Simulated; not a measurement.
**HfO2: a strain scan**

The task, for HfO2: strain the cell along the Voigt pattern (0, 1, 0, 0, 0, 0).

Program: an electronic-structure code. Level of theory: DFT LDA, scalar-relativistic, plane waves, PAW. These are calculated values, not measurements.

## 1. The starting structure

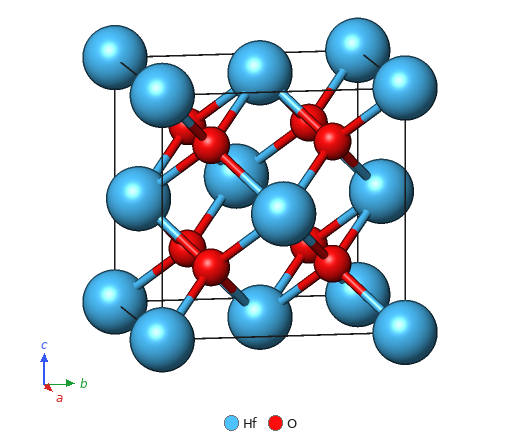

Start, viewed slightly off an axis; hafnium blue, oxygen red. Atoms on the faces are drawn again on the opposite ones. The cell drawn here is the conventional one.

As a file:

```
Hf O
1.0
     0.00000    2.55750    2.55750
     2.55750    0.00000    2.55750
     2.55750    2.55750    0.00000
Hf O
1 2
Direct
  0.00000 0.00000 0.00000
  0.25000 0.25000 0.25000
  0.75000 0.75000 0.75000
```

The cell is taken as given, not relaxed at this level.

## 2. The undisturbed cell

The input, input.yaml:

```yaml
crystal:
  lattice:
    - [0.0, 2.5575, 2.5575]
    - [2.5575, 0.0, 2.5575]
    - [2.5575, 2.5575, 0.0]
  atoms:
    - { symbol: Hf, position: [0.0, 0.0, 0.0] }
    - { symbol: O, position: [0.25, 0.25, 0.25] }
    - { symbol: O, position: [0.75, 0.75, 0.75] }
basis:
  ecutwfc: 420
kpoints:
  mp_grid: { grid: [8, 8, 8] }
hamiltonian:
  xc: lda
scf:
  occupations: { method: gaussian, width: 0.05 }
output:
  forces: true
  stress: true
  eigenvalues: true
```

Standard output, shortened:

```text
Warning: RAYON_NUM_THREADS=1 ignored (pool sized by the plan → 1); use --threads N
[...]
Pseudopotentials: kind: paw
Pseudopotential: Hf, paw, valence charge 26, recommended cutoff 420 eV (normal), Hf.paw
Pseudopotential: O, paw, valence charge 6, recommended cutoff 420 eV (normal), O.paw
Functional definition: SPW92
[...]
Crystal: 3 atoms, lattice volume = 33.456 Å³
Basis set: ecut = 420 eV, 645 PW (Γ)
Bands: 23, of which v1, the nominal top of the filled ones, is band 19 counted from 1 (18 counted from 0)
Symmetry: 48 space group operations
Space group: Fm-3m (ITA 225), of the structure as read, at distance tolerance 3.2e-5 Å
k-points: 29 of 512
[...]
SCF iter   1: F=—  HF=-16592.892379 eV  |F-HF|=—  |Δ(HF+E_count)|=         —  Δρ=1.87e-2  dr2=1.05e-1  ethr=1.77e-3  ⟨swp⟩=4.6  Hψ=2431  notcnv=0
[...]
SCF iter   7: F=-16592.865878 eV  HF=-16592.865878 eV  |F-HF|=3.15e-9  |Δ(HF+E_count)|=   1.27e-7  Δρ=5.05e-6  dr2=5.49e-9  ethr=2.63e-10  ⟨swp⟩=4.2  Hψ=2472  notcnv=0
[...]
SCF converged after 7 iterations
Free energy (F): -16592.865878 eV
[...]
E sigma→0 (E₀):  -16592.865878 eV
Fermi energy:    16.873440 eV
[...]
--- Forces (eV/Å), atoms counted from 1 ---
  atom   1  Hf    -0.00000000     0.00000000     0.00000000
  atom   2  O      0.00000000     0.00000000    -0.00000000
  atom   3  O     -0.00000000    -0.00000000     0.00000000
[...]
--- Stress (GPa, compression-positive) ---
      -16.548071       0.000000       0.000000
        0.000000     -16.548071       0.000000
        0.000000      -0.000000     -16.548071
  P = ⅓ Tr σ = -16.5481 GPa (-165.481 kbar)
--- Band table (eV; the first three rows and the last of 29) ---
  k-point 0: bands = ["-45.9703", "-14.5095", "-14.5095", "-14.5095", "-3.2457", "-0.3984", "4.0623", "4.0623", "4.0623", "4.1243", "4.1243", "4.1243", "4.3371", "9.8335", "9.8335", "9.8335", "14.5082", "14.5082", "14.5082", "18.7493", "18.7493", "20.5270", "25.1616"]
[...]
```

It took 1.2 s on 1 thread of an Arm CPU, shared host; peak memory 0.29 GiB.

Reference values: F = -16592.8659 eV; pressure -16.55 GPa; largest force 0.000 eV/Å; gap on the mesh 3.50 eV.

## 3. The scan: a strain scan

The cell is strained by ε times the Voigt pattern (0, 1, 0, 0, 0, 0) (xx, yy, zz, yz, xz, xy; engineering shear), with fractional coordinates fixed (clamped ions). The stress on the pattern is the sum of the stress components weighted by it, tension positive.

## 4. At ε = -0.1500

input.yaml, as its differences from that of step 2:

```diff
@@ -2,5 +2,5 @@
   lattice:
-    - [0.0, 2.5575, 2.5575]
+    - [0.0, 2.173875, 2.5575]
     - [2.5575, 0.0, 2.5575]
-    - [2.5575, 2.5575, 0.0]
+    - [2.5575, 2.173875, 0.0]
   atoms:
```

Standard output, shortened:

```text
Warning: RAYON_NUM_THREADS=1 ignored (pool sized by the plan → 1); use --threads N
[...]
[... 4 set-up lines as earlier in the session ...]
[...]
Crystal: 3 atoms, lattice volume = 28.438 Å³
Basis set: ecut = 420 eV, 555 PW (Γ)
Bands: 23, of which v1, the nominal top of the filled ones, is band 19 counted from 1 (18 counted from 0)
Symmetry: 16 space group operations
Space group: I4/mmm (ITA 139), of the structure as read, at distance tolerance 3.1e-5 Å
k-points: 59 of 512
[...]
SCF iter   1: F=—  HF=-16591.858030 eV  |F-HF|=—  |Δ(HF+E_count)|=         —  Δρ=1.60e-2  dr2=5.21e-2  ethr=1.77e-3  ⟨swp⟩=5.0  Hψ=5098  notcnv=0
[...]
SCF iter   7: F=-16591.843939 eV  HF=-16591.843939 eV  |F-HF|=9.47e-9  |Δ(HF+E_count)|=   1.53e-7  Δρ=6.90e-6  dr2=7.78e-9  ethr=2.63e-10  ⟨swp⟩=4.9  Hψ=5348  notcnv=0
the search or the solves at the SCF's close seem to have found levels that the self-consistency loop had missed (the run counts 1). By its estimate they hold under 1e-12 electrons; where the run keeps them, the occupations were computed again with them
[...]
SCF converged after 7 iterations
Free energy (F): -16591.843939 eV
[...]
E sigma→0 (E₀):  -16591.843939 eV
Fermi energy:    20.934322 eV
[...]
--- Forces (eV/Å), atoms counted from 1 ---
  atom   1  Hf    -0.00000000     0.00000000     0.00000000
  atom   2  O      0.00000000     0.00000000    -0.00000000
  atom   3  O     -0.00000000    -0.00000000     0.00000000
[...]
--- Stress (GPa, compression-positive) ---
        3.402085       0.000000      -0.000000
        0.000000      96.538651       0.000000
       -0.000000       0.000000       3.402085
  P = ⅓ Tr σ = 34.4476 GPa (344.476 kbar)
--- Band table (eV; the first three rows and the last of 59) ---
[... band rows left out ...]
[...]
```

It took 2.3 s on 1 thread of an Arm CPU, shared host; peak memory 0.31 GiB.

## 5. Point ε = 0.1125

input.yaml, as its differences from that of step 4:

```diff
@@ -2,5 +2,5 @@
   lattice:
-    - [0.0, 2.173875, 2.5575]
+    - [0.0, 2.84521875, 2.5575]
     - [2.5575, 0.0, 2.5575]
-    - [2.5575, 2.173875, 0.0]
+    - [2.5575, 2.84521875, 0.0]
   atoms:
```

Standard output, shortened:

```text
[...]
SCF converged after 7 iterations
Free energy (F): -16591.901091 eV
[...]
E sigma→0 (E₀):  -16591.901091 eV
Fermi energy:    14.550839 eV
[...]
--- Forces (eV/Å), atoms counted from 1 ---
  atom   1  Hf    -0.00000000     0.00000000    -0.00000000
  atom   2  O     -0.00000000     0.00000000     0.00000000
  atom   3  O      0.00000000     0.00000000    -0.00000000
[...]
--- Stress (GPa, compression-positive) ---
      -19.337601       0.000000       0.000000
        0.000000     -62.107298       0.000000
        0.000000      -0.000000     -19.337601
  P = ⅓ Tr σ = -33.5942 GPa (-335.942 kbar)
--- Band table (eV; the first three rows and the last of 59) ---
  k-point 0: bands = ["-48.5130", "-17.0253", "-17.0253", "-16.9343", "-4.5907", "-2.1195", "1.4665", "1.4665", "1.4920", "1.5223", "1.5276", "1.5276", "1.6898", "8.5255", "8.5255", "8.5497", "11.8090", "13.0363", "13.0363", "15.5547", "16.9067", "18.1369", "21.5530"]
[...]
```

It took 2.3 s on 1 thread of an Arm CPU, shared host; peak memory 0.32 GiB.

## 6. Point ε = -0.0750

input.yaml, as its differences from that of step 5:

```diff
@@ -2,5 +2,5 @@
   lattice:
-    - [0.0, 2.84521875, 2.5575]
+    - [0.0, 2.3656875, 2.5575]
     - [2.5575, 0.0, 2.5575]
-    - [2.5575, 2.84521875, 0.0]
+    - [2.5575, 2.3656875, 0.0]
   atoms:
```

Standard output, shortened:

```text
[...]
SCF converged after 6 iterations
Free energy (F): -16592.789941 eV
[...]
E sigma→0 (E₀):  -16592.789941 eV
Fermi energy:    18.734910 eV
[...]
--- Forces (eV/Å), atoms counted from 1 ---
  atom   1  Hf    -0.00000000    -0.00000000     0.00000000
  atom   2  O      0.00000000     0.00000000     0.00000000
  atom   3  O     -0.00000000     0.00000000     0.00000000
[...]
--- Stress (GPa, compression-positive) ---
       -9.554639       0.000000       0.000000
       -0.000000      29.001031       0.000000
        0.000000       0.000000      -9.554639
  P = ⅓ Tr σ = 3.2973 GPa (32.973 kbar)
--- Band table (eV; the first three rows and the last of 59) ---
  k-point 0: bands = ["-44.0199", "-12.6246", "-12.5864", "-12.5864", "-2.1316", "1.1480", "6.0479", "6.0489", "6.0489", "6.1279", "6.1279", "6.1304", "6.3829", "10.8974", "11.0553", "11.0553", "15.7643", "15.7643", "16.8860", "20.0613", "20.6034", "23.1157", "27.6245"]
[...]
```

Run time: 1.8 s. Hardware: 1 thread of an Arm CPU, shared host; peak memory 0.31 GiB.

## 7. At ε = 0.0375

input.yaml, as its differences from that of step 6:

```diff
@@ -2,5 +2,5 @@
   lattice:
-    - [0.0, 2.3656875, 2.5575]
+    - [0.0, 2.65340625, 2.5575]
     - [2.5575, 0.0, 2.5575]
-    - [2.5575, 2.3656875, 0.0]
+    - [2.5575, 2.65340625, 0.0]
   atoms:
```

Standard output, shortened:

```text
Warning: RAYON_NUM_THREADS=1 ignored (pool sized by the plan → 1); use --threads N
[...]
[... 4 set-up lines as earlier in the session ...]
[...]
Crystal: 3 atoms, lattice volume = 34.711 Å³
Basis set: ecut = 420 eV, 661 PW (Γ)
Bands: 23, of which v1, the nominal top of the filled ones, is band 19 counted from 1 (18 counted from 0)
[... 1 set-up line as earlier in the session ...]
Space group: I4/mmm (ITA 139), of the structure as read, at distance tolerance 3.3e-5 Å
k-points: 59 of 512
[...]
SCF iter   1: F=—  HF=-16592.693174 eV  |F-HF|=—  |Δ(HF+E_count)|=         —  Δρ=1.86e-2  dr2=1.10e-1  ethr=1.77e-3  ⟨swp⟩=4.3  Hψ=4926  notcnv=0
[...]
SCF iter   7: F=-16592.665841 eV  HF=-16592.665841 eV  |F-HF|=2.41e-8  |Δ(HF+E_count)|=   3.51e-7  Δρ=9.67e-6  dr2=3.07e-8  ethr=2.63e-10  ⟨swp⟩=3.1  Hψ=6110  notcnv=0
the search or the solves at the SCF's close seem to have found levels that the self-consistency loop had missed (the run counts 1). By its estimate they hold under 1e-12 electrons; where the run keeps them, the occupations were computed again with them
[...]
SCF converged after 7 iterations
Free energy (F): -16592.665841 eV
[...]
E sigma→0 (E₀):  -16592.665841 eV
Fermi energy:    16.114996 eV
[...]
--- Forces (eV/Å), atoms counted from 1 ---
  atom   1  Hf    -0.00000000    -0.00000000    -0.00000000
  atom   2  O     -0.00000000     0.00000000     0.00000000
  atom   3  O      0.00000000     0.00000000     0.00000000
[...]
--- Stress (GPa, compression-positive) ---
      -18.332715      -0.000000       0.000000
        0.000000     -34.140492       0.000000
        0.000000       0.000000     -18.332715
  P = ⅓ Tr σ = -23.6020 GPa (-236.020 kbar)
--- Band table (eV; the first three rows and the last of 59) ---
[... band rows left out ...]
[...]
```

It took 2.7 s on 1 thread of an Arm CPU, shared host; peak memory 0.32 GiB.

## 8. At ε = 0.1500

input.yaml, as its differences from that of step 7:

```diff
@@ -2,5 +2,5 @@
   lattice:
-    - [0.0, 2.65340625, 2.5575]
+    - [0.0, 2.941125, 2.5575]
     - [2.5575, 0.0, 2.5575]
-    - [2.5575, 2.65340625, 0.0]
+    - [2.5575, 2.941125, 0.0]
   atoms:
```

Standard output, shortened:

```text
[...]
SCF converged after 7 iterations
Free energy (F): -16591.370150 eV
[...]
E sigma→0 (E₀):  -16591.370150 eV
Fermi energy:    13.835258 eV
[...]
--- Forces (eV/Å), atoms counted from 1 ---
  atom   1  Hf    -0.00000000     0.00000000     0.00000000
  atom   2  O      0.00000000     0.00000000     0.00000000
  atom   3  O     -0.00000000     0.00000000    -0.00000000
[...]
--- Stress (GPa, compression-positive) ---
      -18.848964       0.000000       0.000000
        0.000000     -73.200703       0.000000
        0.000000       0.000000     -18.848964
  P = ⅓ Tr σ = -36.9662 GPa (-369.662 kbar)
--- Band table (eV; the first three rows and the last of 59) ---
  k-point 0: bands = ["-49.2748", "-17.7818", "-17.7818", "-17.6560", "-4.9660", "-2.5784", "0.6876", "0.6876", "0.7253", "0.7459", "0.7545", "0.7545", "0.9014", "8.1880", "8.1907", "8.1907", "11.0779", "12.6323", "12.6323", "14.5443", "16.3177", "17.5052", "20.4147"]
[...]
```

Run time: 2.4 s. Hardware: 1 thread of an Arm CPU, shared host; peak memory 0.32 GiB.

## 9. At ε = -0.1125

input.yaml, as its differences from that of step 8:

```diff
@@ -2,5 +2,5 @@
   lattice:
-    - [0.0, 2.941125, 2.5575]
+    - [0.0, 2.26978125, 2.5575]
     - [2.5575, 0.0, 2.5575]
-    - [2.5575, 2.941125, 0.0]
+    - [2.5575, 2.26978125, 0.0]
   atoms:
```

Standard output, shortened:

```text
[...]
SCF converged after 6 iterations
Free energy (F): -16592.448499 eV
[...]
E sigma→0 (E₀):  -16592.448499 eV
Fermi energy:    19.774867 eV
[...]
--- Forces (eV/Å), atoms counted from 1 ---
  atom   1  Hf    -0.00000000     0.00000000     0.00000000
  atom   2  O      0.00000000     0.00000000     0.00000000
  atom   3  O     -0.00000000     0.00000000    -0.00000000
[...]
--- Stress (GPa, compression-positive) ---
       -3.937070       0.000000       0.000000
        0.000000      59.198407       0.000000
        0.000000       0.000000      -3.937070
  P = ⅓ Tr σ = 17.1081 GPa (171.081 kbar)
--- Band table (eV; the first three rows and the last of 59) ---
  k-point 0: bands = ["-42.9510", "-11.5810", "-11.5333", "-11.5333", "-1.5005", "2.0848", "7.1367", "7.1367", "7.1416", "7.2271", "7.2271", "7.2328", "7.5092", "11.5043", "11.8091", "11.8091", "16.4952", "16.4952", "18.3122", "20.7549", "21.4405", "24.7694", "28.8878"]
[...]
```

Wall time 1.8 s (1 thread of an Arm CPU, shared host); peak memory 0.31 GiB.

## 10. ε = 0.0750

input.yaml, as its differences from that of step 9:

```diff
@@ -2,5 +2,5 @@
   lattice:
-    - [0.0, 2.26978125, 2.5575]
+    - [0.0, 2.7493125, 2.5575]
     - [2.5575, 0.0, 2.5575]
-    - [2.5575, 2.26978125, 0.0]
+    - [2.5575, 2.7493125, 0.0]
   atoms:
```

Standard output, shortened:

```text
Warning: RAYON_NUM_THREADS=1 ignored (pool sized by the plan → 1); use --threads N
[...]
[... 4 set-up lines as earlier in the session ...]
[...]
Crystal: 3 atoms, lattice volume = 35.965 Å³
Basis set: ecut = 420 eV, 717 PW (Γ)
Bands: 23, of which v1, the nominal top of the filled ones, is band 19 counted from 1 (18 counted from 0)
[... 2 set-up lines as earlier in the session ...]
k-points: 59 of 512
[...]
SCF iter   1: F=—  HF=-16592.365829 eV  |F-HF|=—  |Δ(HF+E_count)|=         —  Δρ=1.84e-2  dr2=1.15e-1  ethr=1.77e-3  ⟨swp⟩=4.2  Hψ=4899  notcnv=0
[...]
SCF iter   7: F=-16592.338033 eV  HF=-16592.338033 eV  |F-HF|=4.53e-8  |Δ(HF+E_count)|=   5.07e-7  Δρ=1.28e-5  dr2=5.99e-8  ethr=2.63e-10  ⟨swp⟩=3.4  Hψ=6216  notcnv=0
the search or the solves at the SCF's close seem to have found levels that the self-consistency loop had missed (the run counts 1). By its estimate they hold under 1e-12 electrons; where the run keeps them, the occupations were computed again with them
[...]
SCF converged after 7 iterations
Free energy (F): -16592.338033 eV
[...]
E sigma→0 (E₀):  -16592.338033 eV
Fermi energy:    15.312702 eV
[...]
--- Forces (eV/Å), atoms counted from 1 ---
  atom   1  Hf    -0.00000000    -0.00000000     0.00000000
  atom   2  O     -0.00000000     0.00000000     0.00000000
  atom   3  O      0.00000000    -0.00000000    -0.00000000
[...]
--- Stress (GPa, compression-positive) ---
      -19.210363      -0.000000      -0.000000
       -0.000000     -49.184582      -0.000000
       -0.000000      -0.000000     -19.210363
  P = ⅓ Tr σ = -29.2018 GPa (-292.018 kbar)
--- Band table (eV; the first three rows and the last of 59) ---
[... band rows left out ...]
[...]
```

Run time: 2.9 s. Hardware: 1 thread of an Arm CPU, shared host; peak memory 0.32 GiB.

## 11. At ε = -0.0375

input.yaml, as its differences from that of step 10:

```diff
@@ -2,5 +2,5 @@
   lattice:
-    - [0.0, 2.7493125, 2.5575]
+    - [0.0, 2.46159375, 2.5575]
     - [2.5575, 0.0, 2.5575]
-    - [2.5575, 2.7493125, 0.0]
+    - [2.5575, 2.46159375, 0.0]
   atoms:
```

Standard output, shortened:

```text
Warning: RAYON_NUM_THREADS=1 ignored (pool sized by the plan → 1); use --threads N
[...]
[... 4 set-up lines as earlier in the session ...]
[...]
Crystal: 3 atoms, lattice volume = 32.202 Å³
Basis set: ecut = 420 eV, 621 PW (Γ)
Bands: 23, of which v1, the nominal top of the filled ones, is band 19 counted from 1 (18 counted from 0)
[... 1 set-up line as earlier in the session ...]
Space group: I4/mmm (ITA 139), of the structure as read, at distance tolerance 3.2e-5 Å
k-points: 59 of 512
[...]
SCF iter   1: F=—  HF=-16592.941728 eV  |F-HF|=—  |Δ(HF+E_count)|=         —  Δρ=1.86e-2  dr2=9.74e-2  ethr=1.77e-3  ⟨swp⟩=4.6  Hψ=4982  notcnv=0
[...]
SCF iter   7: F=-16592.916785 eV  HF=-16592.916785 eV  |F-HF|=2.18e-9  |Δ(HF+E_count)|=   8.06e-8  Δρ=4.87e-6  dr2=4.34e-9  ethr=2.63e-10  ⟨swp⟩=4.5  Hψ=5110  notcnv=0
[...]
SCF converged after 7 iterations
Free energy (F): -16592.916785 eV
[...]
E sigma→0 (E₀):  -16592.916785 eV
Fermi energy:    17.791969 eV
[...]
--- Forces (eV/Å), atoms counted from 1 ---
  atom   1  Hf    -0.00000000     0.00000000    -0.00000000
  atom   2  O     -0.00000000     0.00000000     0.00000000
  atom   3  O      0.00000000     0.00000000     0.00000000
[...]
--- Stress (GPa, compression-positive) ---
      -13.685874       0.000000       0.000000
        0.000000       4.186045       0.000000
        0.000000       0.000000     -13.685874
  P = ⅓ Tr σ = -7.7286 GPa (-77.286 kbar)
--- Band table (eV; the first three rows and the last of 59) ---
  k-point 0: bands = ["-45.0243", "-13.5982", "-13.5762", "-13.5762", "-2.7125", "0.3259", "5.0236", "5.0261", "5.0261", "5.0953", "5.0953", "5.0962", "5.3277", "10.3413", "10.4015", "10.4015", "15.1046", "15.1046", "15.6272", "19.3945", "19.7207", "21.6927", "26.3656"]
[...]
```

It took 1.9 s on 1 thread of an Arm CPU, shared host; peak memory 0.31 GiB.

## 12. At ε = 0.1312

input.yaml, as its differences from that of step 11:

```diff
@@ -2,5 +2,5 @@
   lattice:
-    - [0.0, 2.46159375, 2.5575]
+    - [0.0, 2.893044, 2.5575]
     - [2.5575, 0.0, 2.5575]
-    - [2.5575, 2.46159375, 0.0]
+    - [2.5575, 2.893044, 0.0]
   atoms:
```

Standard output, shortened:

```text
Warning: RAYON_NUM_THREADS=1 ignored (pool sized by the plan → 1); use --threads N
[...]
[... 4 set-up lines as earlier in the session ...]
[...]
Crystal: 3 atoms, lattice volume = 37.846 Å³
Basis set: ecut = 420 eV, 749 PW (Γ)
Bands: 23, of which v1, the nominal top of the filled ones, is band 19 counted from 1 (18 counted from 0)
[... 1 set-up line as earlier in the session ...]
Space group: I4/mmm (ITA 139), of the structure as read, at distance tolerance 3.4e-5 Å
k-points: 59 of 512
[...]
SCF iter   1: F=—  HF=-16591.674788 eV  |F-HF|=—  |Δ(HF+E_count)|=         —  Δρ=1.80e-2  dr2=1.19e-1  ethr=1.77e-3  ⟨swp⟩=4.0  Hψ=4889  notcnv=0
[...]
SCF iter   7: F=-16591.647202 eV  HF=-16591.647202 eV  |F-HF|=1.02e-8  |Δ(HF+E_count)|=   2.14e-7  Δρ=8.10e-6  dr2=1.63e-8  ethr=2.63e-10  ⟨swp⟩=4.8  Hψ=5514  notcnv=0
[...]
SCF converged after 7 iterations
Free energy (F): -16591.647202 eV
[...]
E sigma→0 (E₀):  -16591.647202 eV
Fermi energy:    14.188095 eV
[...]
--- Forces (eV/Å), atoms counted from 1 ---
  atom   1  Hf     0.00000000    -0.00000000     0.00000000
  atom   2  O      0.00000000     0.00000000    -0.00000000
  atom   3  O      0.00000000     0.00000000    -0.00000000
[...]
--- Stress (GPa, compression-positive) ---
      -19.163494       0.000000       0.000000
        0.000000     -67.857702       0.000000
        0.000000      -0.000000     -19.163494
  P = ⅓ Tr σ = -35.3949 GPa (-353.949 kbar)
--- Band table (eV; the first three rows and the last of 59) ---
  k-point 0: bands = ["-48.8978", "-17.4073", "-17.4073", "-17.2990", "-4.7819", "-2.3542", "1.0731", "1.0731", "1.1045", "1.1299", "1.1368", "1.1368", "1.2912", "8.3533", "8.3533", "8.3661", "11.4357", "12.8302", "12.8302", "15.0444", "16.6115", "17.8168", "20.9809"]
[...]
```

It took 2.3 s on 1 thread of an Arm CPU, shared host; peak memory 0.32 GiB.

## 13. All points together

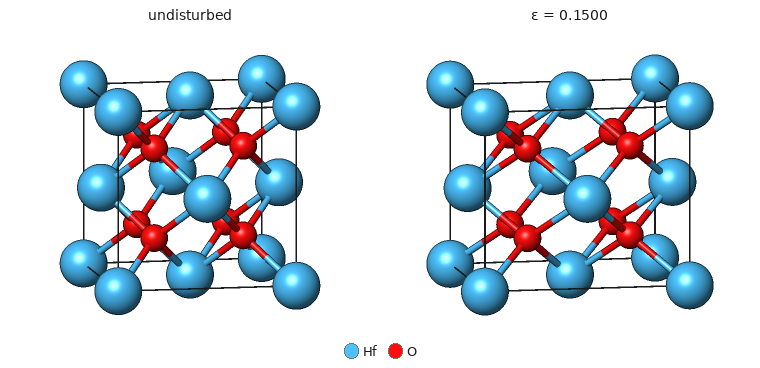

The undisturbed cell and the costliest point of the scan, at one scale, with neighbouring cells.

The scan, with free energies counted from the undisturbed cell:

| ε | ΔE (meV/atom) | stress on the pattern (GPa) | pressure (GPa) | gap on the mesh (eV) |
| --- | --- | --- | --- | --- |
| -0.1500 | 340.6 | -96.54 | 34.4 | 1.10 |
| -0.1125 | 139.1 | -59.20 | 17.1 | 1.96 |
| -0.0750 | 25.3 | -29.00 | 3.3 | 2.65 |
| -0.0375 | -17.0 | -4.19 | -7.7 | 3.21 |
| 0.0000 | 0.0 | 16.55 | -16.5 | 3.50 |
| 0.0375 | 66.7 | 34.14 | -23.6 | 3.16 |
| 0.0750 | 175.9 | 49.18 | -29.2 | 2.60 |
| 0.1125 | 321.6 | 62.11 | -33.6 | 2.01 |
| 0.1312 | 406.2 | 67.86 | -35.4 | 1.71 |
| 0.1500 | 498.6 | 73.20 | -37.0 | 1.42 |

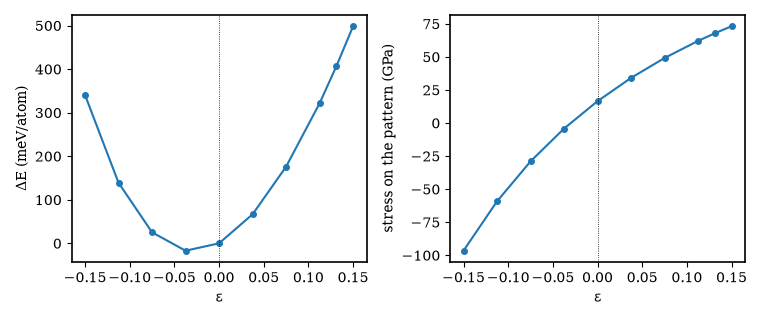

ΔE and stress on the pattern along the scan.

## 14. What came out

| quantity | value |
| --- | --- |
| slope of the stress at ε = 0, over ±0.0375 | 511 GPa |

From the stress slope, C22 is about 511 GPa with the ions clamped; letting the atoms relax could not make it stiffer. The step is wide, so higher orders mix in. The reference stands under -16.5 GPa, so this is no zero-stress constant. The undisturbed cell is not the lowest point: the energy is 17.0 meV/atom lower at ε = -0.0375; the cell was taken as given and not relaxed at this level. The gap on the mesh stays between 1.10 and 3.50 eV. These runs have no spin-orbit coupling; with Hf it would split and shift bands.
